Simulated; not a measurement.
**Monolayer T-GeI2, strain -4 %: surface electronic structure**

Wanted: the bands by layer, the work function or ionisation potential, and valence spectra of monolayer T-GeI2, strain -4 %. Spin–orbit coupling is left out of the bands unless a step names it.

Method: DFT, PBEsol, plane-wave PAW, scalar-relativistic; PAW set soft_1.

## 1. Set-up

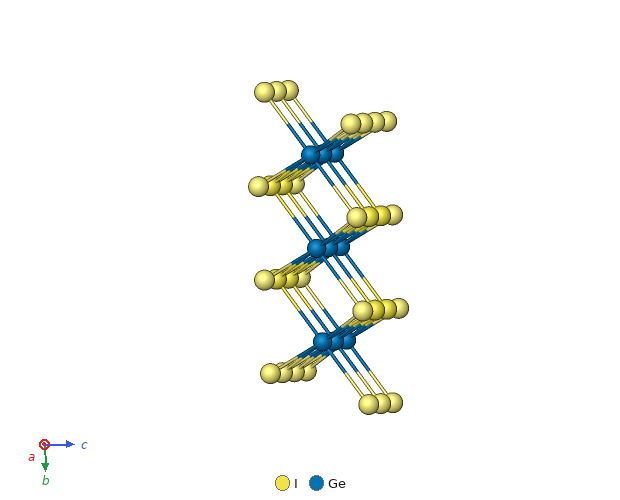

The cell as given, from the side, with the c axis across the page (iodine yellow, germanium blue). 2×2×1 cells are drawn. Some periodic images of atoms are drawn too.

The cell holds 3 atoms: 2 I and 1 Ge. Its edges and angles: a = 3.965 Å, b = 3.965 Å, c = 18.395 Å, α = 90.0°, β = 90.0°, γ = 120.0°. It derives from GeI2. How the cell was made: sheets cut from a layered crystal; 1 sheet; biaxial strain (%): -4. Regions: L1, 1 atom (1 I); L2, 1 atom (1 Ge); L3, 1 atom (1 I). Vacuum lies along c.

## 2. Relaxing the atoms

The cut or typed positions aren't at rest, and spectra shift with geometry, so the relaxation comes first. A dispersion term is on.

Contents of input.yaml:

```yaml
crystal:
  lattice:
    - [3.9648, 0.0, 0.0]
    - [-1.9824, 3.4336175213, 0.0]
    - [0.0, 0.0, 18.395]
  atoms:
    - { symbol: I, position: [0.333333333, 0.666666667, 0.592280511] }
    - { symbol: Ge, position: [0.0, 0.0, 0.5] }
    - { symbol: I, position: [0.666666667, 0.333333333, 0.407719489] }
kpoints:
  mp_grid: { grid: [6, 6, 1] }
scf:
  occupations: { method: fermi_dirac, width: 0.02 }
  n_extra_bands: 8
hamiltonian:
  xc: pbesol
  pseudopotentials: { kind: paw, paw: { folder: soft_1 }, xc_functional: pbe }
  dispersion: d3bj
output:
  forces: true
  write_potential: true
  volumetric_format: []
relax:
  f_tol: 0.03
  max_steps: 45
```

Launch:

```bash
$ dft run input.yaml --threads 4 --pin off --max-ram 11264MiB --backend cpu --events-out ev --progress --plain --runs-dir out
```

Numbers of over 12 decimals in the logs are rounded to 6 here.

The program printed:

```text
scf.n_extra_bands = 8 over 24 filled bands (N_el = 48.0): the run solves 32 bands
Engine: dft, aarch64-unknown-linux-gnu
Pseudopotentials: kind: paw
Pseudopotential: I, paw, valence charge 17, recommended cutoff 420 eV (normal), soft_1/I.paw
Pseudopotential: Ge, paw, valence charge 14, recommended cutoff 420 eV (normal), soft_1/Ge.paw
Functional definition: PBEsol
  exchange = pbesol_x
  correlation = pbesol_c
Crystal: 3 atoms, lattice volume = 250.422 Å³
Basis set: ecut = 420 eV, 4945 PW (Γ), exchange–correlation on 54×54×250 points (8 copies of the dense FFT grid, shifted against one another)
Bands: 32, of which v1, the nominal top of the filled ones, is band 24 counted from 1 (23 counted from 0)
Symmetry: 12 space group operations
Space group: P-3m1 (ITA 164), of the structure as read, at distance tolerance 6.3e-5 Å
k-points: 7 of 36
Non-local potential: I, projectors of the file, l = 0: 2, l = 1: 2, l = 2: 2, l = 3: 1
Non-local potential: Ge, projectors of the file, l = 0: 2, l = 1: 2, l = 2: 3, l = 3: 1
PAW form: soft (Blöchl's): semilocal exchange-correlation on the pseudo side does not see the compensation charge
PAW frozen core: I, regenerated for the run's functional, and the local potential with it (the file was generated under x = pbe(κ = 0.804, μ = 0.219515), c = pbe(β = 0.066725))
PAW frozen core: Ge, regenerated for the run's functional, and the local potential with it (the file was generated under x = pbe(κ = 0.804, μ = 0.219515), c = pbe(β = 0.066725))
PAW one-centre angular grid: I, 590 points (default); XC on 64 Gauss nodes
PAW one-centre angular grid: Ge, 590 points (default); XC on 64 Gauss nodes
Initial density: superposition of atomic densities (neutral atoms: chi_scale 0, normalization atom)
Initial wavefunctions: pseudopotential atomic-orbital guess
Functional: x = pbesol(κ = 0.804, μ = 0.123457), c = pbesol(β = 0.046)
iter 1 solved again at ethr=2.44e-4 eV; its pass at ethr=3.10e-3 eV (dr2=1.17e-1 eV) is discarded
SCF iter   1: F=—  HF=-19119.680204 eV  |F-HF|=—  |Δ(HF+E_count)|=         —  Δρ=6.65e-3  dr2=1.20e-1  ethr=2.44e-4  ⟨swp⟩=2.6  Hψ=1610  notcnv=0
preconditioner: auto → Resta (q_TF=auto, 2.072 Å⁻¹)  ε∞=1.8  [insulator: Δε(μ)=2.023 eV  Ē_g=10.886 eV  σ=0.020 eV  W_gap=1.00  n_scr=42 (ndim 8)  ℏωp=10.0 eV  f_vac=0.619  D(μ)=0.00/eV (n_scr^D=0)  ε∞_Penn≈1.8  vacuum switching on, ρ_ref=8.6e-3 e/Å³]
SCF iter   2: F=—  HF=-19119.663976 eV  |F-HF|=—  |Δ(HF+E_count)|=   1.62e-2  Δρ=3.40e-3  dr2=2.46e-2  ethr=2.44e-4  ⟨swp⟩=3.3  Hψ=368  notcnv=0  defer=1
SCF iter   3: F=—  HF=-19119.663461 eV  |F-HF|=—  |Δ(HF+E_count)|=   5.16e-4  Δρ=7.67e-4  dr2=3.50e-3  ethr=5.12e-5  ⟨swp⟩=3.4  Hψ=373  notcnv=0  defer=3
SCF iter   4: F=—  HF=-19119.662984 eV  |F-HF|=—  |Δ(HF+E_count)|=   4.77e-4  Δρ=2.56e-4  dr2=2.40e-4  ethr=7.29e-6  ⟨swp⟩=3.0  Hψ=327  notcnv=0  defer=4
SCF iter   5: F=—  HF=-19119.663011 eV  |F-HF|=—  |Δ(HF+E_count)|=   2.71e-5  Δρ=1.01e-4  dr2=2.15e-5  ethr=4.69e-8  ⟨swp⟩=11.0  Hψ=1829  notcnv=0
SCF iter   6: F=-19119.663015 eV  HF=-19119.663015 eV  |F-HF|=9.62e-8  |Δ(HF+E_count)|=   3.80e-6  Δρ=1.97e-5  dr2=8.46e-7  ethr=4.48e-8  ⟨swp⟩=11.9  Hψ=1921  notcnv=0
SCF 1 converged in 6 iterations: F = -19119.663015 eV  dr2 = 8.46e-7
  greatest PAW one-centre occupation: 0.999 electrons in one spin orbital (limit 2), on the I atom at site 2 (counted from 0), in its partial waves of l = 2
relax step   1: F+E_penalty+E_count = -19119.66301492 eV  Δ(F+E_penalty+E_count) = +0.000e0 eV  max|allowed force component| = 7.173e-1 eV/Å  Δτ_max = 0.0000 Å  (6 SCF iters, dr2 threshold 2.25e-5 eV, accepted)
Initial density: handed on by an earlier stage of this run
Initial wavefunctions: those handed on with the density
iter 1 solved again at ethr=2.39e-4 eV; its pass at ethr=3.10e-3 eV (dr2=1.15e-1 eV) is discarded
SCF iter   1: F=—  HF=-19119.756137 eV  |F-HF|=—  |Δ(HF+E_count)|=         —  Δρ=3.91e-3  dr2=1.11e-1  ethr=2.39e-4  ⟨swp⟩=2.0  Hψ=1099  notcnv=0  defer=20
preconditioner: auto → Resta (q_TF=auto, 2.072 Å⁻¹)  ε∞=1.9  [insulator: Δε(μ)=2.585 eV  Ē_g=10.424 eV  σ=0.020 eV  W_gap=1.00  n_scr=42 (ndim 8)  ℏωp=10.0 eV  f_vac=0.601  D(μ)=0.00/eV (n_scr^D=0)  ε∞_Penn≈1.9  vacuum switching on, ρ_ref=7.9e-3 e/Å³]
SCF iter   2: F=—  HF=-19119.736782 eV  |F-HF|=—  |Δ(HF+E_count)|=   1.94e-2  Δρ=1.75e-3  dr2=2.20e-2  ethr=2.30e-4  ⟨swp⟩=3.4  Hψ=320  notcnv=0  defer=20
SCF iter   3: F=—  HF=-19119.732613 eV  |F-HF|=—  |Δ(HF+E_count)|=   4.17e-3  Δρ=1.03e-3  dr2=2.19e-3  ethr=4.59e-5  ⟨swp⟩=3.3  Hψ=378  notcnv=0  defer=19
SCF iter   4: F=—  HF=-19119.732238 eV  |F-HF|=—  |Δ(HF+E_count)|=   3.75e-4  Δρ=1.76e-4  dr2=5.90e-5  ethr=4.57e-6  ⟨swp⟩=2.0  Hψ=258  notcnv=0  defer=19
SCF iter   5: F=-19119.732249 eV  HF=-19119.732248 eV  |F-HF|=1.23e-6  |Δ(HF+E_count)|=   9.83e-6  Δρ=3.27e-5  dr2=2.61e-6  ethr=6.70e-8  ⟨swp⟩=12.0  Hψ=1935  notcnv=0
SCF 2 converged in 5 iterations: F = -19119.732249 eV  dr2 = 2.61e-6
relax step   2: F+E_penalty+E_count = -19119.73224900 eV  Δ(F+E_penalty+E_count) = -6.923e-2 eV  max|allowed force component| = 3.206e-1 eV/Å  Δτ_max = 0.1973 Å  (5 SCF iters, dr2 threshold 3.22e-5 eV, accepted)
SCF iter   1: F=—  HF=-19119.755912 eV  |F-HF|=—  |Δ(HF+E_count)|=         —  Δρ=1.26e-3  dr2=1.15e-2  ethr=1.98e-4  ⟨swp⟩=6.1  Hψ=632  notcnv=0  defer=19
preconditioner: auto → Resta (q_TF=auto, 2.072 Å⁻¹)  ε∞=1.9  [insulator: Δε(μ)=2.364 eV  Ē_g=10.501 eV  σ=0.020 eV  W_gap=1.00  n_scr=42 (ndim 8)  ℏωp=10.0 eV  f_vac=0.608  D(μ)=0.00/eV (n_scr^D=0)  ε∞_Penn≈1.9  vacuum switching on, ρ_ref=8.0e-3 e/Å³]
SCF iter   2: F=—  HF=-19119.754010 eV  |F-HF|=—  |Δ(HF+E_count)|=   1.90e-3  Δρ=4.97e-4  dr2=1.98e-3  ethr=2.39e-5  ⟨swp⟩=3.1  Hψ=382  notcnv=0  defer=19
SCF iter   3: F=—  HF=-19119.753598 eV  |F-HF|=—  |Δ(HF+E_count)|=   4.12e-4  Δρ=2.97e-4  dr2=1.64e-4  ethr=4.12e-6  ⟨swp⟩=2.1  Hψ=277  notcnv=0  defer=19
SCF iter   4: F=-19119.753567 eV  HF=-19119.753567 eV  |F-HF|=1.29e-7  |Δ(HF+E_count)|=   3.11e-5  Δρ=4.94e-5  dr2=5.23e-6  ethr=1.34e-8  ⟨swp⟩=10.1  Hψ=1808  notcnv=0
SCF 3 converged in 4 iterations: F = -19119.753567 eV  dr2 = 5.23e-6
relax step   3: F+E_penalty+E_count = -19119.75356670 eV  Δ(F+E_penalty+E_count) = -2.132e-2 eV  max|allowed force component| = 4.499e-2 eV/Å  Δτ_max = 0.0578 Å  (4 SCF iters, dr2 threshold 6.43e-6 eV, accepted)
SCF iter   1: F=—  HF=-19119.754064 eV  |F-HF|=—  |Δ(HF+E_count)|=         —  Δρ=2.39e-4  dr2=3.14e-4  ethr=6.58e-6  ⟨swp⟩=4.3  Hψ=517  notcnv=0  defer=19
preconditioner: auto → Resta (q_TF=auto, 2.072 Å⁻¹)  ε∞=1.9  [insulator: Δε(μ)=2.358 eV  Ē_g=10.520 eV  σ=0.020 eV  W_gap=1.00  n_scr=42 (ndim 8)  ℏωp=10.0 eV  f_vac=0.609  D(μ)=0.00/eV (n_scr^D=0)  ε∞_Penn≈1.9  vacuum switching on, ρ_ref=8.0e-3 e/Å³]
SCF iter   2: F=—  HF=-19119.754012 eV  |F-HF|=—  |Δ(HF+E_count)|=   5.14e-5  Δρ=1.01e-4  dr2=5.45e-5  ethr=6.54e-7  ⟨swp⟩=2.0  Hψ=310  notcnv=0  defer=19
SCF iter   3: F=—  HF=-19119.753967 eV  |F-HF|=—  |Δ(HF+E_count)|=   4.50e-5  Δρ=6.26e-5  dr2=8.11e-6  ethr=1.14e-7  ⟨swp⟩=2.0  Hψ=240  notcnv=0  defer=19
SCF iter   4: F=—  HF=-19119.753967 eV  |F-HF|=—  |Δ(HF+E_count)|=   6.66e-7  Δρ=1.52e-5  dr2=5.89e-7  ethr=1.69e-8  ⟨swp⟩=2.0  Hψ=235  notcnv=0  defer=19
SCF iter   5: F=-19119.753967 eV  HF=-19119.753967 eV  |F-HF|=1.83e-8  |Δ(HF+E_count)|=   6.11e-8  Δρ=2.55e-6  dr2=1.90e-8  ethr=2.08e-10  ⟨swp⟩=10.3  Hψ=1369  notcnv=0
SCF 4 converged in 5 iterations: F = -19119.753967 eV  dr2 = 1.90e-8
relax step   4: F+E_penalty+E_count = -19119.75396665 eV  Δ(F+E_penalty+E_count) = -3.999e-4 eV  max|allowed force component| = 3.185e-3 eV/Å  Δτ_max = 0.0096 Å  (5 SCF iters, accepted)
NSCF: frozen V_eff on 7 k-points
the band table was solved once a step of the walk had ended and its energy, with any forces and stress, was formed, with the checks that follow a solve (1571 applications of the Hamiltonian). They found nothing against the state; the energy, forces and stress were not computed again (output.eigenvalues in the input reference)
SCF converged after 5 iterations
Free energy (F): -19119.753967 eV
Harris-Foulkes:  -19119.753967 eV  (|F-HF|=1.83e-8)
Internal energy: -19119.753967 eV  (E = F + TS)
E sigma→0 (E₀):  -19119.753967 eV
Fermi energy:    0.709486 eV
--- Per-component energies (eV) ---
  E_band       = -1253.493244
  E_kinetic    = 411.270420
  E_local      = -28844.918514  (includes V_loc(G=0)·N_el)
  E_nonlocal   = 446.637225
  E_hartree    = 13976.300747
  E_xc         = -286.985562
  E_vxc        = -288.401061  (∫ρ·V_xc dr)
  E_paw        = -11369.495826  (= ΣΔE_a)
  E_vpaw       = -930.688054  (= ΣTr[D̂ρ^β])
  E_aug_tail   = -0.004912  (compensation charges beyond the density's cutoff)
  E_ewald      = 6546.328254
  E_disp       = -0.628010  (pairwise vdW)
  E_core_change = 1.742210  (= ΣΔE_core)
  E_smearing   = -0.000000  (= −TS)
  E_closure    = -0.000000  (closes the sum)
  Σ components = -19119.753967   (vs F -19119.753967, Δ=0.00e0)
--- Forces (eV/Å), atoms counted from 1 ---
  atom   1  I      0.00000000    -0.00000000     0.00318483
  atom   2  Ge    -0.00000000    -0.00000000     0.00000000
  atom   3  I      0.00000000     0.00000000    -0.00318483
  max |Σ_I F_I| component: 9.25e-18 eV/Å
--- Band table (eV; the first three rows and the last of 7) ---
  k-point 0: bands = [... 20 lower, -1.5731, -1.3271, -1.3271, -0.9513, 1.8725, 2.2534, 2.2534, 4.2593, ... 4 higher]
  k-point 1: bands = [... 20 lower, -2.4248, -2.1269, -1.3642, -0.4890, 1.9870, 2.5668, 2.9434, 4.6614, ... 4 higher]
  k-point 2: bands = [... 20 lower, -2.7817, -2.5749, -1.6792, -1.4391, 2.2491, 2.7567, 2.8390, 4.2539, ... 4 higher]
  k-point 6: bands = [... 20 lower, -4.4408, -2.6265, -2.6265, -1.3392, 2.5453, 2.5453, 3.3391, 6.8582, ... 4 higher]
--- Relaxed structure (4 steps of the walk, 4 accepted, 0 SCFs on fresh bases) ---
  F+E_penalty+E_count = -19119.75396665 eV   max|allowed force component| = 3.185e-3 eV/Å
  atoms:
    - { symbol: I, position: [0.333333, 0.666667, 0.599343] }
    - { symbol: Ge, position: [0, 0, 0.5] }
    - { symbol: I, position: [0.666667, 0.333333, 0.400657] }
```

Run time: 3.9 s. Hardware: 4 threads of Arm Neoverse V1, shared host; peak memory 0.53 GiB; 12 s of CPU time.

The steps of the relaxation:

| step | energy less that of the first step (eV) | largest force component (eV/Å) |
| --- | --- | --- |
| 1 | 0.0000 | 0.7173 |
| 2 | -0.0692 | 0.3206 |
| 3 | -0.0906 | 0.0450 |
| 4 | -0.0910 | 0.0032 |

Forces are held to the 12 operations that the run works with; a distortion that breaks them can't arise in this run.

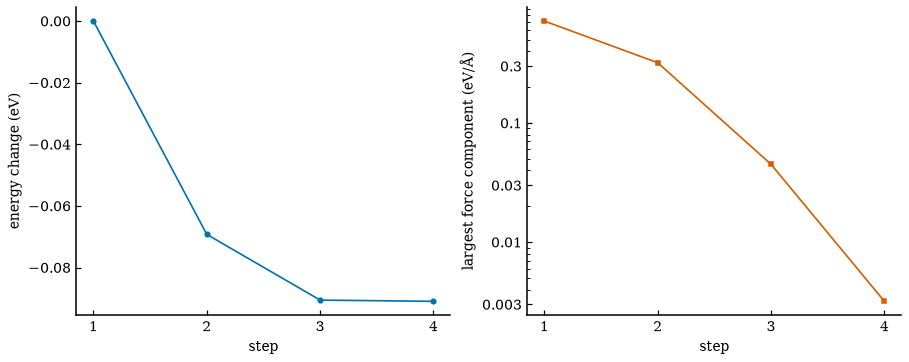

Energy and largest force along the relaxation.

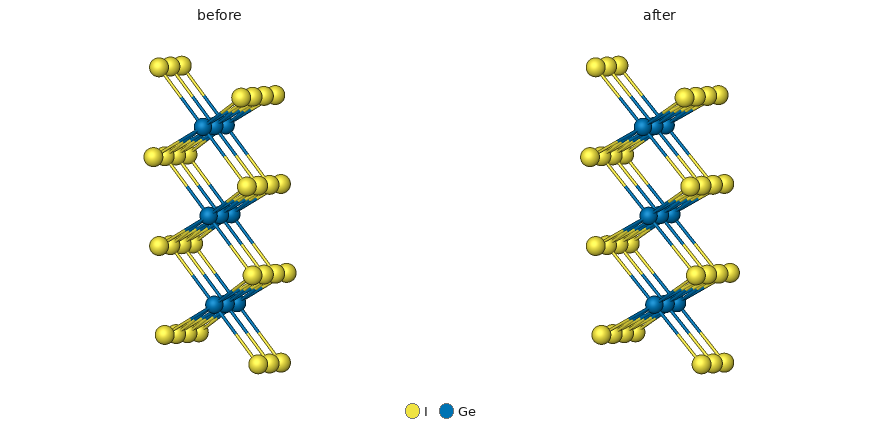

The structure before and after the relaxation, drawn at the same scale.

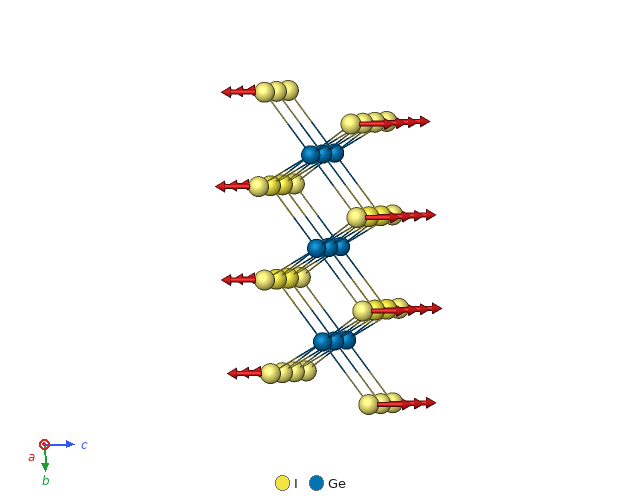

Displacements in the relaxation, exaggerated; the longest in the cell stands for 0.13 Å. 2×2×1 cells are drawn. Some periodic images of atoms are drawn too.

The atoms that moved most (Å):

| atom | dx | dy | dz | length |
| --- | --- | --- | --- | --- |
| I3 | 0.000 | 0.000 | -0.130 | 0.130 |
| I1 | 0.000 | 0.000 | 0.130 | 0.130 |

Final coordinates:

```cif
data_structure
_symmetry_space_group_name_H-M 'P 1'
_symmetry_Int_Tables_number 1
_cell_length_a 3.9648
_cell_length_b 3.9648
_cell_length_c 18.3950
_cell_angle_alpha 90.000
_cell_angle_beta 90.000
_cell_angle_gamma 120.000
_cell_volume 250.42
loop_
_atom_site_label
_atom_site_type_symbol
_atom_site_fract_x
_atom_site_fract_y
_atom_site_fract_z
_atom_site_occupancy
I1 I 0.33333 0.66667 0.59934 1
Ge2 Ge 0.00000 0.00000 0.50000 1
I3 I 0.66667 0.33333 0.40066 1
```

Numbers from this step:

| Quantity | Value |
| --- | --- |
| free energy | -19119.7540 eV |
| Fermi energy | 0.7095 eV |
| symmetry operations | 12 |
| gap on the k-mesh | 2.362 eV |
| ionisation potential, upper face | 5.321 eV |
| upper vacuum level less the lowest empty level (Kohn–Sham affinity) | 2.959 eV |
| ionisation potential, lower face | 5.321 eV |

The relaxation ends 30 meV an atom lower, with a largest force component of 0.0032 eV/Å.

(Continued in part 2 of 3.)

[Logs are printed without paths, hosts, clocks, repeated set-up lines and the standing remarks that a program may print on its own settings, such as how far it seeks lower states.]

[Hosts, paths, dates, database ids (printed as entryN), source tags and the programs' standing remarks are cut or masked in the printed files.]

[Maps of the electrostatic potential energy from the program leave out the sawtooth potential of an applied field or a dipole correction, so their vacuum need not be flat; work functions include it.]
